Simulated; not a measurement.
# CH5NSSi: reading failed and doubtful runs

Aim: try 3 inputs for CH5NSSi as typed, read how each ends, and find what has to change.

The runs use an electronic-structure code, Gaussian basis; the settings change from run to run.

**1. The relaxed structure**

An earlier PBE0-D4 in a triple-zeta def2 set relaxation fixed the geometry.

SMILES `NC([SiH3])=S`, 9 atoms, charge 0, spin multiplicity 1.

Atoms are counted from 1 here; the program's logs count them from 0.

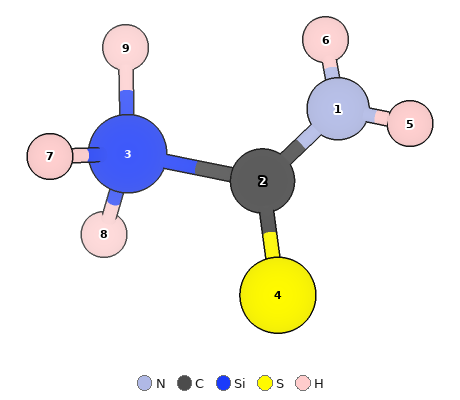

The geometry (nitrogen light blue, carbon dark grey, silicon blue, sulfur yellow, hydrogen pink); atoms are numbered from 1 in the order of the file.

Geometry (Å):

```xyz
9
CH5NSSi
N    -0.2289    1.3906   -0.6306
C     0.0014    0.0785   -0.7169
Si    0.1675   -0.9494    0.8634
S     0.1573   -0.7396   -2.1328
H    -0.3169    1.9360   -1.4759
H    -0.3184    1.8550    0.2570
H     1.5160   -1.5587    0.8894
H    -0.8902   -1.9845    0.8656
H     0.0008   -0.0742    2.0637
```

**2. Input 1**

The input, in.yaml:

```yaml
crystal:
  periodic: [false, false, false]
  atoms:
    - {symbol: N, position_ang: [-0.228881, 1.390578, -0.630580]}
    - {symbol: C, position_ang: [0.001400, 0.078450, -0.716868]}
    - {symbol: Si, position_ang: [0.167501, -0.949365, 0.863365]}
    - {symbol: S, position_ang: [0.157323, -0.739640, -2.132814]}
    - {symbol: H, position_ang: [-0.316913, 1.936017, -1.475916]}
    - {symbol: H, position_ang: [-0.318434, 1.855005, 0.257013]}
    - {symbol: H, position_ang: [1.515978, -1.558730, 0.889394]}
    - {symbol: H, position_ang: [0.300838, 0.225778, 2.363748]}
    - {symbol: H, position_ang: [0.000838, -0.074222, 2.063748]}
basis:
  gaussian: {orbitals: def2-TZVP}
hamiltonian: {xc: {name: HF}}
scf: {lower_state_search: light}
output: {forces: true}
```

The run is started by

```bash
$ dft run in.yaml --threads 2 --pin off --events-out ev --progress --plain --max-ram 4352MiB
```

Output:

```text
Functional definition: HF
  name "HF"
  cite "Fock, Z. Phys. 61, 126 (1930) doi:10.1007/BF01340294"
  parent pbe
  exchange = exact_x
  correlation = 0
1265 factors; their error is unknown
mean field evaluation 1: about -21263.2341 eV, gradient 3.0e1 eV
mean field evaluation 2: about -21265.6521 eV, gradient 1.3e1 eV
mean field evaluation 4: about -21266.1324 eV, gradient 1.2e0 eV
mean field evaluation 8: about -21266.1418 eV, gradient 8.1e-2 eV
mean field evaluation 16: about -21263.5395 eV, gradient 3.0e1 eV
mean field -21266.44139687 eV, -781.5273064233 hartree, gradient 1.9e-5 eV, S^2 0.000000; 0 other end points of the search recorded, 0 dependent functions left out
the calculation of the forces begins
reference -21266.44139687 eV, -781.5273064233 hartree; 24, 24 occupied and 142, 142 virtual orbitals, 1265 factors
Total energy: -21266.44139687 eV, -781.5273064233 hartree
Atom 0 at    -0.228881     1.390578    -0.630580 Å, force    -0.230830     0.353039    -0.292468 eV/Å
Atom 1 at     0.001400     0.078450    -0.716868 Å, force     1.176622     1.535592     0.555102 eV/Å
Atom 2 at     0.167501    -0.949365     0.863365 Å, force    -1.614895    -4.569342    -3.105568 eV/Å
Atom 3 at     0.157323    -0.739640    -2.132814 Å, force    -0.153407    -0.151479     0.208239 eV/Å
Atom 4 at    -0.316913     1.936017    -1.475916 Å, force    -0.099298    -0.337866     0.625378 eV/Å
Atom 5 at    -0.318434     1.855005     0.257013 Å, force     0.076803    -0.221691    -0.774239 eV/Å
Atom 6 at     1.515978    -1.558730     0.889394 Å, force     0.447201     0.956460     0.245224 eV/Å
Atom 7 at     0.300838     0.225778     2.363748 Å, force    11.923942    11.523002    10.648915 eV/Å
Atom 8 at     0.000838    -0.074222     2.063748 Å, force   -11.526139    -9.087714    -8.110583 eV/Å
Dipole moment:     0.089271     0.987496     0.847825 e Å
```

Wall time 2.7 s (2 threads of Arm Neoverse V1, shared host); peak memory 0.36 GiB.

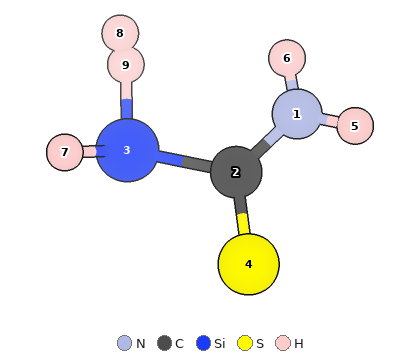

The geometry of this input.

What is wrong: The run converged, but a converged run isn't a right one. One atom was put on top of another. The shortest distance is 0.52 Å (H8–H9), against 1.01 Å in the relaxed molecule. Its energy is no property of the relaxed molecule. Cure: restore the atom's position.

**3. Input 2**

The input, in.yaml:

```yaml
crystal:
  periodic: [false, false, false]
  atoms:
    - {symbol: N, position_ang: [-0.223664, 1.379601, -0.808809]}
    - {symbol: C, position_ang: [0.003523, 0.058034, -0.820578]}
    - {symbol: Si, position_ang: [0.197815, -1.152333, 0.990174]}
    - {symbol: S, position_ang: [0.366361, -0.656418, -2.265963]}
    - {symbol: H, position_ang: [-0.230893, 1.975749, -1.447745]}
    - {symbol: H, position_ang: [-0.333613, 1.985103, 0.140524]}
    - {symbol: H, position_ang: [1.422897, -1.528763, 1.092977]}
    - {symbol: H, position_ang: [-0.820308, -2.030879, 0.934151]}
    - {symbol: H, position_ang: [-0.195243, -0.332329, 2.165379]}
basis:
  gaussian: {orbitals: aug-pcseg-2}
hamiltonian: {xc: {name: B3LYP5}}
relax: {f_tol: 0.001, max_steps: 2}
output: {forces: true}
```

Same command.

Output:

```text
Functional definition: B3LYP5
  name "B3LYP5"
  cite "Stephens, Devlin, Chabalowski & Frisch, J. Phys. Chem. 98, 11623 (1994) doi:10.1021/j100096a001"
  cite "Becke, Phys. Rev. A 38, 3098 (1988) doi:10.1103/PhysRevA.38.3098"
  cite "Lee, Yang & Parr, Phys. Rev. B 37, 785 (1988) doi:10.1103/PhysRevB.37.785"
  cite "Vosko, Wilk & Nusair, Can. J. Phys. 58, 1200 (1980) doi:10.1139/p80-159"
  parameter a0 = 0.2
  parameter ax = 0.72
  parameter ac = 0.81
  exchange = (1 - a0 - ax)*slater_x + ax*b88_x + a0*exact_x
  correlation = (1 - ac)*vwn5_c + ac*lyp_c
1368 factors; their error is unknown
mean field evaluation 1: about -21307.8454 eV, gradient 6.8e1 eV
mean field evaluation 2: about -21282.6879 eV, gradient 1.2e2 eV
mean field evaluation 4: about -21317.0626 eV, gradient 1.1e1 eV
mean field evaluation 8: about -21317.3982 eV, gradient 2.9e-1 eV
mean field evaluation 16: about -21317.4645 eV, gradient 3.5e-4 eV
mean field -21317.46446935 eV, -783.4023697524 hartree, gradient 3.5e-5 eV, S^2 0.000000; 0 other end points of the search recorded, 0 dependent functions left out
the calculation of the forces begins
reference -21317.46478858 eV, -783.4023814837 hartree; 24, 24 occupied and 283, 283 virtual orbitals, 1368 factors
relax step   1: F+E_penalty+E_count = -21317.46446935 eV  Δ(F+E_penalty+E_count) = +0.000e0 eV  max|allowed force component| = 1.167e1 eV/Å  Δτ_max = 0.0000 Å  (34 SCF iters, accepted)
these checks for a lower state are left out or cut short: starts, cluster_reference, orbital_swaps, neighbouring_geometries, increment
1368 factors; their error is unknown
mean field -21319.28888709 eV, -783.4694158674 hartree, gradient 1.5e-5 eV, S^2 0.000000; 0 other end points of the search recorded, 0 dependent functions left out
the calculation of the forces begins
reference -21319.28920337 eV, -783.4694274907 hartree; 24, 24 occupied and 283, 283 virtual orbitals, 1368 factors
relax step   2: F+E_penalty+E_count = -21319.28888709 eV  Δ(F+E_penalty+E_count) = -1.824e0 eV  max|allowed force component| = 2.920e0 eV/Å  Δτ_max = 0.1949 Å  (43 SCF iters, accepted)
Error: geometry relaxation did not converge after 2 steps: max|allowed force component| = 2.92e0 eV/Å (threshold 1.0e-3). Raise `relax.max_steps` over both its present limit and 2, loosen `relax.f_tol`, or start from a geometry closer to equilibrium. Where this run's directory can be resumed (`checkpoint.write`), a resume goes on for up to `relax.max_steps` more
```

Wall time 26 s (2 threads of Arm Neoverse V1, shared host); peak memory 1 GiB.

What is wrong: It stopped unconverged. The relaxation is allowed too few steps for its threshold. The start was also shaken off the relaxed geometry, so there is far to go. Fix: raise relax.max_steps.

**4. Input 3**

The input, in.yaml:

```yaml
crystal:
  periodic: [false, false, false]
  atoms:
    - {symbol: N, position_ang: [-0.228881, 1.390578, -0.630580]}
    - {symbol: C, position_ang: [0.001400, 0.078450, -0.716868]}
    - {symbol: Si, position_ang: [0.167501, -0.949365, 0.863365]}
    - {symbol: S, position_ang: [0.157323, -0.739640, -2.132814]}
    - {symbol: H, position_ang: [-0.316913, 1.936017, -1.475916]}
    - {symbol: H, position_ang: [-0.318434, 1.855005, 0.257013]}
    - {symbol: H, position_ang: [1.515978, -1.558730, 0.889394]}
    - {symbol: H, position_ang: [-0.890214, -1.984492, 0.865560]}
    - {symbol: H, position_ang: [0.000838, -0.074222, 2.063748]}
basis:
  gaussian: {orbitals: STO-3G}
total_charge: 1
magnetization: {spin_polarized: true, initial_magnetization: 1}
hamiltonian: {xc: {name: TPSS}}
output: {forces: true}
```

The command is unchanged.

Output:

```text
Error: YAML parse error: error: line 17 column 19: hamiltonian.xc: no functional is named "TPSS"; the names, which are not case-sensitive, are SVWN5, SPW92, PBE, PBE0, PBEsol, revPBE, revPBE0, RPBE, rPW86-PBE, HSE06, wPBEh, LC-wPBE, HISS, HF, BLYP, B3LYP, B3LYP5, BHLYP, CAM-B3LYP, r2SCAN, r2SCANh, r2SCAN0, r2SCAN50, B97, wB97, wB97X, wB97X-V, B97M-V, wB97M-V, B2PLYP, B2GP-PLYP, PBE0-DH, PBE-QIDH
  --> <input>:17:19
   |
15 | total_charge: 1
16 | magnetization: {spin_polarized: true, initial_magnetization: 1}
17 | hamiltonian: {xc: {name: TPSS}}
   |                   ^ hamiltonian.xc: no functional is named "TPSS"; the names, which are not case-sensitive, are SVWN5, SPW92, PBE, PBE0, PBEsol, revPBE, revPBE0, RPBE, rPW86-PBE, HSE06, wPBEh, LC-wPBE, HISS, HF, BLYP, B3LYP, B3LYP5, BHLYP, CAM-B3LYP, r2SCAN, r2SCANh, r2SCAN0, r2SCAN50, B97, wB97, wB97X, wB97X-V, B97M-V, wB97M-V, B2PLYP, B2GP-PLYP, PBE0-DH, PBE-QIDH
18 | output: {forces: true}
   |
```

It took 0.05 s on 2 threads of Arm Neoverse V1, shared host.

What is wrong: Refused before any calculation. The method's name isn't one that the program takes here. It also asks for charge 1 and multiplicity 2, another species or state than the molecule above. To mend it, name a functional that the program knows, and set charge and spin to those of the species named.

**5. Summary**

```csv
input,level,ended,cause,time
1,HF/def2-TZVP,converged,one atom was put on top of another,2.7 s
2,B3LYP5/aug-pcseg-2,not converged,the relaxation is allowed too few steps for its threshold,26 s
3,TPSS/STO-3G,refused,the method's name isn't one that the program takes here,0.05 s
```

1 converged, 1 not converged, 1 refused. A refusal costs next to no computing time. The dangerous case is the input that converges on a wrong geometry, charge, spin, basis or grid: often only a look at the input shows it.
